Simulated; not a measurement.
**Si3N4 (P6_3/m): G0W0 levels on several kinds of atomic data**

How far do the atomic datasets move the G0W0 levels of Si3N4 (P6_3/m)?

Calculated with an electronic-structure code; G0W0 on PBE, plane waves, several kinds of atomic data.

## (1) Starting point

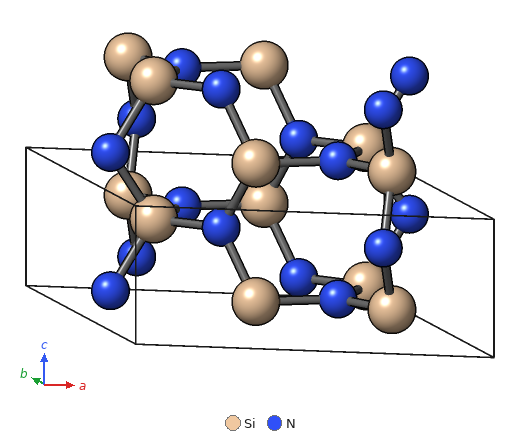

The cell as given, slightly off an axis (silicon light orange, nitrogen blue). 1×1×2 cells are drawn.

Coordinates:

```cif
data_structure
_symmetry_space_group_name_H-M 'P6_3/m'
_symmetry_Int_Tables_number 176
_cell_length_a 7.6044
_cell_length_b 7.6044
_cell_length_c 2.9063
_cell_angle_alpha 90.000
_cell_angle_beta 90.000
_cell_angle_gamma 120.000
_cell_volume 145.55
loop_
_atom_site_label
_atom_site_type_symbol
_atom_site_symmetry_multiplicity
_atom_site_Wyckoff_symbol
_atom_site_fract_x
_atom_site_fract_y
_atom_site_fract_z
_atom_site_occupancy
Si1 Si 6 h 0.76848 0.17456 0.25000 1
N1 N 6 h 0.03050 0.33024 0.25000 1
N2 N 2 d 0.66667 0.33333 0.25000 1
```

The cell and positions come from the Crystallography Open Database and are kept as given unless a step says otherwise.

## (2) PAW set soft_1 data

Now the one-shot GW correction: screening in the RPA, then the self-energy of the levels asked for. This step takes PAW set soft_1 files.

This step: G0W0 on PBE, plane waves, PAW; PAW set soft_1.

Contents of input.yaml:

```yaml
crystal:
  lattice:
    - [7.6044, 0.0, 0.0]
    - [-3.8022, 6.5856035805, 0.0]
    - [0.0, 0.0, 2.9063]
  atoms:
    - { symbol: Si, position: [0.768477, 0.174557, 0.25] }
    - { symbol: Si, position: [0.59392, 0.768477, 0.75] }
    - { symbol: Si, position: [0.825443, 0.59392, 0.25] }
    - { symbol: Si, position: [0.231523, 0.825443, 0.75] }
    - { symbol: Si, position: [0.40608, 0.231523, 0.25] }
    - { symbol: Si, position: [0.174557, 0.40608, 0.75] }
    - { symbol: "N", position: [0.0305, 0.33024, 0.25] }
    - { symbol: "N", position: [0.70026, 0.0305, 0.75] }
    - { symbol: "N", position: [0.66976, 0.70026, 0.25] }
    - { symbol: "N", position: [0.9695, 0.66976, 0.75] }
    - { symbol: "N", position: [0.29974, 0.9695, 0.25] }
    - { symbol: "N", position: [0.33024, 0.29974, 0.75] }
    - { symbol: "N", position: [0.6666666667, 0.3333333333, 0.25] }
    - { symbol: "N", position: [0.3333333333, 0.6666666667, 0.75] }
kpoints:
  mp_grid: { grid: [3, 3, 4] }
hamiltonian:
  xc: pbe
  pseudopotentials: { kind: paw, paw: { folder: soft_1 } }
scf:
  occupations: { method: fixed }
gw:
  n_empty_bands: 607
  ecut_chi: 150.0
  qp_bands: [v6, c3]
  qp_kpoints: [[0, 0, 0]]
  screening: { model: contour_deformation }
```

Run with:

```
> dft run input.yaml --threads 2 --pin off --max-ram 92160MiB --backend cuda --events-out ev --progress --plain --runs-dir out --devices 1 --max-vram 13GiB
```

Numbers of over 12 decimals in the logs are rounded to 6 here.

Log:

```text
GPUs: using 1 of 1 available (devices: 1).
Engine: dft, x86_64-unknown-linux-gnu
Pseudopotentials: kind: paw
Pseudopotential: Si, paw, valence charge 4, recommended cutoff 420 eV (normal), soft_1/Si.paw
Pseudopotential: N, paw, valence charge 5, recommended cutoff 420 eV (normal), soft_1/N.paw
Functional definition: PBE
  parameter kappa = 0.804
  parameter beta = 0.066725
  exchange = pbe_x(kappa = kappa, mu = beta*pi^2/3)
  correlation = pbe_c(beta = beta)
device memory: the entry about to start is reckoned to put 1.7 GiB on a device that reports 52.8 GiB free (of which the cap on the GPU budget leaves the run 13.0 GiB)
GPU FFT provider: cuFFT
GPU libraries: cuBLAS 13.8.2, cuFFT 12.4.0, cuSOLVER 12.3.4
Crystal: 14 atoms, lattice volume = 145.546 Å³
Basis set: ecut = 420 eV, 2823 PW (Γ)
Bands: 46, of which v1, the nominal top of the filled ones, is band 32 counted from 1 (31 counted from 0)
Symmetry: 12 space group operations
Space group: P63/m (ITA 176), of the structure as read, at distance tolerance 5.3e-5 Å
k-points: 9 of 36
Non-local potential: Si, projectors of the file, l = 0: 2, l = 1: 2, l = 2: 1
Non-local potential: N, projectors of the file, l = 0: 2, l = 1: 2, l = 2: 1
PAW form: soft (Blöchl's): semilocal exchange-correlation on the pseudo side does not see the compensation charge
PAW one-centre angular grid: Si, 110 points (default); XC on 64 Gauss nodes
PAW one-centre angular grid: N, 110 points (default); XC on 64 Gauss nodes
Initial density: superposition of atomic densities (chi_scale 0.1, normalization cell, long waves kept (reshape's long-wave potential 0.02 eV rms))
Initial wavefunctions: pseudopotential atomic-orbital guess
GPU buffer pool allocated for 58320 grid points (all kernels)
GPU transforms: local potential and band sums: pruned to the plane-wave sphere, on 54×54×20
Functional: x = pbe(κ = 0.804, μ = 0.219515), c = pbe(β = 0.066725)
SCF iter   1: F=—  HF=-6913.295268 eV  |F-HF|=—  |Δ(HF+E_count)|=         —  Δρ=1.57e-1  dr2=3.74e1  ethr=3.10e-3  ⟨swp⟩=5.0  Hψ=1621  notcnv=0  defer=98
preconditioner: auto → Resta (q_TF=auto, 2.379 Å⁻¹)  ε∞=3.5  [insulator: Δε(μ)=6.053 eV  Ē_g=15.568 eV  n_scr=32 (ndim 8)  ℏωp=24.6 eV  f_vac=0.009  ε∞_Penn≈3.5]
SCF iter   2: F=—  HF=-6901.987923 eV  |F-HF|=—  |Δ(HF+E_count)|=    1.13e1  Δρ=4.97e-2  dr2=2.09e0  ethr=3.10e-3  ⟨swp⟩=3.6  Hψ=1110  notcnv=0  defer=94
SCF iter   3: F=—  HF=-6901.729278 eV  |F-HF|=—  |Δ(HF+E_count)|=   2.59e-1  Δρ=2.50e-2  dr2=5.07e-1  ethr=3.10e-3  ⟨swp⟩=1.0  Hψ=457  notcnv=0  defer=84
SCF iter   4: F=—  HF=-6901.713723 eV  |F-HF|=—  |Δ(HF+E_count)|=   1.56e-2  Δρ=2.19e-3  dr2=8.48e-3  ethr=7.92e-4  ⟨swp⟩=2.1  Hψ=396  notcnv=0  defer=104
SCF iter   5: F=—  HF=-6901.720958 eV  |F-HF|=—  |Δ(HF+E_count)|=   7.23e-3  Δρ=1.55e-3  dr2=3.52e-3  ethr=1.33e-5  ⟨swp⟩=2.9  Hψ=673  notcnv=0  defer=104
SCF iter   6: F=—  HF=-6901.720903 eV  |F-HF|=—  |Δ(HF+E_count)|=   5.45e-5  Δρ=3.91e-4  dr2=2.58e-4  ethr=5.50e-6  ⟨swp⟩=2.1  Hψ=625  notcnv=0  defer=104
SCF iter   7: F=—  HF=-6901.721065 eV  |F-HF|=—  |Δ(HF+E_count)|=   1.61e-4  Δρ=8.09e-5  dr2=1.59e-5  ethr=4.02e-7  ⟨swp⟩=2.0  Hψ=603  notcnv=0  defer=100
SCF iter   8: F=—  HF=-6901.721099 eV  |F-HF|=—  |Δ(HF+E_count)|=   3.46e-5  Δρ=2.05e-5  dr2=7.01e-7  ethr=2.48e-8  ⟨swp⟩=2.0  Hψ=669  notcnv=0  defer=90
SCF iter   9: F=-6901.721101 eV  HF=-6901.721101 eV  |F-HF|=2.17e-8  |Δ(HF+E_count)|=   1.59e-6  Δρ=2.76e-6  dr2=1.00e-8  ethr=1.56e-10  ⟨swp⟩=15.8  Hψ=2430  notcnv=0
SCF 1 converged in 9 iterations: F = -6901.721101 eV  dr2 = 1.00e-8
[...]
device memory: the entry about to start is reckoned to put 2.1 GiB on a device that reports 52.8 GiB free (of which the cap on the GPU budget leaves the run 13.0 GiB)
NSCF: frozen V_eff on 9 k-points
[...]
device memory: the entry about to start is reckoned to put 3.9 GiB on a device that reports 52.8 GiB free (of which the cap on the GPU budget leaves the run 13.0 GiB)
NSCF: frozen V_eff on 9 k-points
G₀W₀ screening: q 1/9
[... further progress lines ...]
device memory: the entry about to start is reckoned to put 0.6 GiB on a device that reports 57.9 GiB free (of which the cap on the GPU budget leaves the run 13.0 GiB)
NSCF: frozen V_eff on 1 k-points
device memory: the entry about to start is reckoned to put 0.6 GiB on a device that reports 57.8 GiB free (of which the cap on the GPU budget leaves the run 13.0 GiB)
NSCF: frozen V_eff on 1 k-points
SCF converged after 9 iterations
Free energy (F): -6901.721101 eV
Harris-Foulkes:  -6901.721101 eV  (|F-HF|=2.17e-8)
Internal energy: -6901.721101 eV  (E = F + TS)
E sigma→0 (E₀):  -6901.721101 eV
Fermi energy:    8.226900 eV
--- Per-component energies (eV) ---
  E_band       = 63.946927
  E_kinetic    = 1336.355470
  E_local      = -2030.166333  (includes V_loc(G=0)·N_el)
  E_nonlocal   = 405.664415
  E_hartree    = 719.157523
  E_xc         = -828.776731
  E_vxc        = -908.733567  (∫ρ·V_xc dr)
  E_paw        = -4099.010523  (= ΣΔE_a)
  E_vpaw       = -177.496320  (= ΣTr[D̂ρ^β])
  E_aug_tail   = 0.007446  (compensation charges beyond the density's cutoff)
  E_ewald      = -2404.952369
  E_smearing   = -0.000000  (= −TS)
  E_closure    = 0.000000  (closes the sum)
  Σ components = -6901.721101   (vs F -6901.721101, Δ=0.00e0)
--- Band table (eV; the first three rows and the last of 9) ---
  k-point 0: bands = [... 28 lower, 7.0100, 7.8383, 7.8965, 8.1033, 12.6213, 13.0378, 13.1921, 13.1921, ... 10 higher]
  k-point 1: bands = [... 28 lower, 6.7188, 6.9718, 6.9718, 8.2269, 13.9994, 13.9994, 14.8659, 15.0404, ... 10 higher]
  k-point 2: bands = [... 28 lower, 6.6665, 6.6665, 6.9516, 6.9516, 13.0170, 13.0170, 13.0170, 13.0170, ... 10 higher]
  k-point 8: bands = [... 28 lower, 6.8897, 6.8897, 7.1799, 7.1799, 13.3302, 13.3302, 14.1461, 14.1461, ... 10 higher]
--- G₀W₀: contour deformation, 6 samples at zero and on the imaginary axis and 1 off it, 36 q-points, 607 empty bands' worth ---
  eigenvalues of the whole cell's RPA ε∞ on this k-mesh (on a slab, of 1 + 4πα/V) = 3.9935, 3.9935, 4.2620; static W/v taken at q = 0 is 0.240650
  bands read: the sum over 639 bands ends inside a degenerate multiplet in 3 slots, whose members it reads at an even weight; the widest, k=2: bands 639 to 642 (counted from 1) at 1/4 each
    ik  band        ε_KS         Σx   Σc(E_QP)       V_xc       Z   E_QP_lin       E_QP  E_QP is
     0    27      6.7533   -21.5930     3.1664   -17.3859  0.7920     5.7034     5.7126  root
     0    28      7.0100   -21.5623     3.1252   -17.4010  0.7928     5.9649     5.9739  root
     0    29      7.0100   -21.5623     3.1252   -17.4010  0.7928     5.9649     5.9739  root
     0    30      7.8383   -21.6516     3.2524   -17.4036  0.7885     6.8341     6.8427  root
     0    31      7.8965   -21.7688     3.1138   -17.6903  0.7896     6.9242     6.9318  root
     0    32      8.1033   -21.8963     3.2416   -17.6882  0.7890     7.1290     7.1368  root
     0    33     12.6213    -7.1588    -4.5244   -12.4840  0.8334    13.4263    13.4221  root
     0    34     13.0378    -8.5278    -4.2215   -13.4080  0.8287    13.6993    13.6965  root
     0    35     13.1921    -8.1400    -4.5619   -13.5837  0.8261    14.0793    14.0739  root
```

Elapsed: 16 s, on 1 × NVIDIA H100 80GB HBM3 (shared by 6 runs) with 2 threads of AMD EPYC 7R13 (Zen 3), shared host; peak memory 1.5 GiB.

This step gave:

```
bands summed                                 : 639
RPA ε∞ on this mesh (eigenvalues)            : 3.994, 3.994, 4.262
plane waves in the screening matrix          : 611
q-points in the mesh                         : 36
least direct G0W0 gap on the computed points : 6.285 eV
```

## (3) Hard PAW data

This step: G0W0 on PBE, plane waves, PAW.

input.yaml, as its differences from that of step 2:

```diff
@@ -24,3 +24,3 @@
   xc: pbe
-  pseudopotentials: { kind: paw, paw: { folder: soft_1 } }
+  pseudopotentials: { kind: paw, source: dft }
 scf:
```

Log:

```text
GPUs: using 1 of 1 available (devices: 1).
[...]
GPU FFT provider: cuFFT
GPU libraries: cuBLAS 13.8.2, cuFFT 12.4.0, cuSOLVER 12.3.4
Crystal: 14 atoms, lattice volume = 145.546 Å³
Basis set: ecut = 870 eV, 8425 PW (Γ)
Bands: 46, of which v1, the nominal top of the filled ones, is band 32 counted from 1 (31 counted from 0)
[... 1 set-up line left out ...]
[...]
k-points: 9 of 36
[...]
GPU buffer pool allocated for 168750 grid points (all kernels)
[...]
SCF iter   1: F=—  HF=-6912.448712 eV  |F-HF|=—  |Δ(HF+E_count)|=         —  Δρ=1.65e-1  dr2=3.93e1  ethr=3.10e-3  ⟨swp⟩=6.1  Hψ=1906  notcnv=0  defer=96
[...]
SCF iter   9: F=-6901.190708 eV  HF=-6901.190708 eV  |F-HF|=1.60e-8  |Δ(HF+E_count)|=   1.78e-6  Δρ=3.40e-6  dr2=1.59e-8  ethr=1.56e-10  ⟨swp⟩=16.8  Hψ=2780  notcnv=0
SCF 1 converged in 9 iterations: F = -6901.190708 eV  dr2 = 1.59e-8
[...]
NSCF: frozen V_eff on 9 k-points
[...]
G₀W₀ screening: q 1/9
[... further progress lines ...]
[...]
SCF converged after 9 iterations
Free energy (F): -6901.190708 eV
[...]
Internal energy: -6901.190708 eV  (E = F + TS)
E sigma→0 (E₀):  -6901.190708 eV
Fermi energy:    8.235378 eV
[...]
--- Band table (eV; the first three rows and the last of 9) ---
  k-point 0: bands = [... 28 lower, 7.0159, 7.8470, 7.9050, 8.1119, 12.6232, 13.0547, 13.1968, 13.1968, ... 10 higher]
  k-point 1: bands = [... 28 lower, 6.7260, 6.9779, 6.9779, 8.2354, 14.0060, 14.0060, 14.8792, 15.0455, ... 10 higher]
  k-point 2: bands = [... 28 lower, 6.6731, 6.6731, 6.9591, 6.9591, 13.0229, 13.0229, 13.0229, 13.0229, ... 10 higher]
  k-point 8: bands = [... 28 lower, 6.8962, 6.8962, 7.1873, 7.1873, 13.3364, 13.3364, 14.1531, 14.1531, ... 10 higher]
[...]
0    27      6.7591   -21.5232     3.1495   -17.3510  0.7918     5.7275     5.7364  root
     0    28      7.0159   -21.5135     3.1101   -17.3753  0.7927     5.9790     5.9879  root
     0    29      7.0159   -21.5135     3.1101   -17.3753  0.7927     5.9790     5.9879  root
     0    30      7.8470   -21.6136     3.2376   -17.3818  0.7884     6.8443     6.8528  root
     0    31      7.9050   -21.7524     3.1021   -17.6769  0.7895     6.9238     6.9315  root
     0    32      8.1119   -21.8529     3.2264   -17.6639  0.7889     7.1417     7.1494  root
     0    33     12.6232    -7.0486    -4.5461   -12.4276  0.8331    13.4608    13.4562  root
     0    34     13.0547    -8.4764    -4.2215   -13.3600  0.8287    13.7196    13.7168  root
     0    35     13.1968    -8.0408    -4.5835   -13.5284  0.8258    14.1065    14.1008  root
```

Run time: 20 s. Hardware: 1 × NVIDIA H100 80GB HBM3 (shared by 6 runs) with 2 threads; peak memory 2.2 GiB.

Numbers from this step:

```yaml
bands_summed: 639
rpa_eps_infinity_on_this_mesh_eigenvalues: 3.990, 3.990, 4.259
plane_waves_in_the_screening_matrix: 611
q_points_in_the_mesh: 36
least_direct_g0w0_gap_on_the_computed_points: 6.307 eV
```

## (4) Norm-conserving data

This step: G0W0 on PBE, plane waves, norm-conserving pseudopotentials.

input.yaml, as its differences from that of step 3:

```diff
@@ -24,3 +24,3 @@
   xc: pbe
-  pseudopotentials: { kind: paw, source: dft }
+  pseudopotentials: { kind: nc }
 scf:
```

Log:

```text
GPUs: using 1 of 1 available (devices: 1).
[...]
GPU FFT provider: cuFFT
GPU libraries: cuBLAS 13.8.2, cuFFT 12.4.0, cuSOLVER 12.3.4
Crystal: 14 atoms, lattice volume = 145.546 Å³
Basis set: ecut = 1240 eV, 14549 PW (Γ)
Bands: 46, of which v1, the nominal top of the filled ones, is band 32 counted from 1 (31 counted from 0)
[... 1 set-up line left out ...]
[...]
k-points: 9 of 36
[...]
0    30      7.8508   -21.6430     3.2461   -17.3910  0.7884     6.8363     6.8450  root
     0    31      7.9087   -21.7629     3.1080   -17.6795  0.7895     6.9255     6.9333  root
     0    32      8.1165   -21.8884     3.2348   -17.6756  0.7889     7.1306     7.1386  root
     0    33     12.6152    -7.1546    -4.5275   -12.4898  0.8333    13.4271    13.4228  root
     0    34     13.0533    -8.4969    -4.2170   -13.3798  0.8287    13.7221    13.7193  root
     0    35     13.1898    -8.1359    -4.5644   -13.5872  0.8260    14.0820    14.0766  root
[key lines of the parts left out:]
SCF converged after 9 iterations
Free energy (F): -3061.707941 eV
Fermi energy:    8.240491 eV
```

Run time: 28 s. Hardware: 1 × NVIDIA H100 80GB HBM3 (shared by 6 runs) with 2 threads; peak memory 3 GiB.

Numbers from this step:

- bands summed: 639
- RPA ε∞ on this mesh (eigenvalues): 4.000, 4.000, 4.271
- plane waves in the screening matrix: 611
- least direct G0W0 gap on the computed points: 6.284 eV

## (5) All-electron data

This step: G0W0 on PBE, plane waves, all-electron datasets made for the crystal.

input.yaml, as its differences from that of step 4:

```diff
@@ -24,3 +24,3 @@
   xc: pbe
-  pseudopotentials: { kind: nc }
+  pseudopotentials: { kind: all_electron }
 scf:
```

Log:

```text
GPUs: using 1 of 1 available (devices: 1).
[...]
GPU FFT provider: cuFFT
GPU libraries: cuBLAS 13.8.2, cuFFT 12.4.0, cuSOLVER 12.3.4
Crystal: 14 atoms, lattice volume = 145.546 Å³
Basis set: ecut = 2640 eV, 44821 PW (Γ), exchange–correlation on 256×256×100 points (8 copies of the dense FFT grid, shifted against one another)
Bands: 84, of which v1, the nominal top of the filled ones, is band 70 counted from 1 (69 counted from 0)
[...]
0    68      9.1917   -21.6510     3.2353   -17.3971  0.7897     8.1642     8.1731  root
     0    69      9.2542   -21.7684     3.0982   -17.6840  0.7908     8.2601     8.2680  root
     0    70      9.4568   -21.8944     3.2252   -17.6798  0.7902     8.4593     8.4674  root
     0    71     13.9731    -7.1301    -4.6026   -12.4605  0.8347    14.7043    14.7008  root
     0    72     14.4071    -8.4735    -4.2539   -13.3499  0.8301    15.0321    15.0296  root
     0    73     14.5465    -8.1097    -4.6340   -13.5580  0.8274    15.3653    15.3608  root
[key lines of the parts left out:]
SCF converged after 9 iterations
Free energy (F): -59289.464685 eV
Fermi energy:    9.583930 eV
```

Wall time 2 min (1 × NVIDIA H100 80GB HBM3 (shared by 6 runs) with 2 threads); peak memory 8.1 GiB; 3.1 min of CPU time.

This step gave:

```yaml
bands_summed: 677
rpa_eps_infinity_on_this_mesh_eigenvalues: 4.015, 4.015, 4.285
plane_waves_in_the_screening_matrix: 611
least_direct_g0w0_gap_on_the_computed_points: 6.233 eV
```

## (6) The levels at Γ

PBE levels at Γ, in eV from the top filled level at Γ, which need not be the valence top:

```tsv
band	PAW set soft_1	hard PAW	norm-conserving	all-electron
v6	-1.350	-1.353	-1.354	-1.351
v5	-1.093	-1.096	-1.095	-1.093
v4	-1.093	-1.096	-1.095	-1.093
v3	-0.265	-0.265	-0.266	-0.265
v2	-0.207	-0.207	-0.208	-0.203
v1	0.000	0.000	0.000	0.000
c1	4.518	4.511	4.499	4.516
c2	4.934	4.943	4.937	4.950
c3	5.089	5.085	5.073	5.090
```

G0W0 levels at Γ, in eV from the top filled level at Γ, which need not be the valence top:

```tsv
band	PAW set soft_1	hard PAW	norm-conserving	all-electron
v6	-1.424	-1.413	-1.427	-1.427
v5	-1.163	-1.162	-1.163	-1.163
v4	-1.163	-1.162	-1.163	-1.163
v3	-0.294	-0.297	-0.294	-0.294
v2	-0.205	-0.218	-0.205	-0.199
v1	0.000	0.000	0.000	0.000
c1	6.285	6.307	6.284	6.233
c2	6.560	6.567	6.581	6.562
c3	6.937	6.951	6.938	6.893
```

Times are wall times on 1 × NVIDIA H100 80GB HBM3 (shared by 6 runs) with 2 threads of AMD EPYC 7R13 (Zen 3), shared host, good to a factor of about two.

```tsv
data	cutoff (eV)	plane waves	electrons	time	host memory (GiB)
PAW set soft_1	420	2823	64.0	16 s	1.5
hard PAW	870	8425	64.0	20 s	2.2
norm-conserving	1240	14549	64.0	28 s	3.0
all-electron	2640	44821	140.0	2 min	8.1
```

## (7) What came out

| Quantity | Value |
| --- | --- |
| PAW set soft_1 | direct gap at Γ 6.29 eV (start 4.52 eV) |
| hard PAW | direct gap at Γ 6.31 eV (start 4.51 eV) |
| norm-conserving | direct gap at Γ 6.28 eV (start 4.50 eV) |
| all-electron | direct gap at Γ 6.23 eV (start 4.52 eV) |
| settings | 3×3×4 mesh, 607 empty bands, screening to 150 eV |

**Reading.** Against the all-electron run, the direct G0W0 gap at Γ differs by +0.05 eV (PAW set soft_1), +0.07 eV (hard PAW) and +0.05 eV (norm-conserving), and the starting gap by +0.002, −0.01 and −0.02 eV. The largest difference in any level is +0.07 eV, for c1 on hard PAW data. All runs share mesh, empty bands and screening cutoff, which are modest; harder data converge more slowly in bands, so part of the differences is basis error.

[Paths, hosts, dates, memory and timing lines, banners, echoed tables and standing remarks are left out of the program output.]

[Logs are printed without paths, hosts, clocks, repeated set-up lines and the standing remarks that a program may print on its own settings, such as how far it seeks lower states.]

[Runs of the session that timed out or met a known fault of the program may be left out.]

[Cells called generated may have been cut or substituted from an entry of the Crystallography Open Database or the Materials Project.]

[Hosts, paths, dates, database ids (printed as entryN), source tags and the programs' standing remarks are cut or masked in the printed files.]
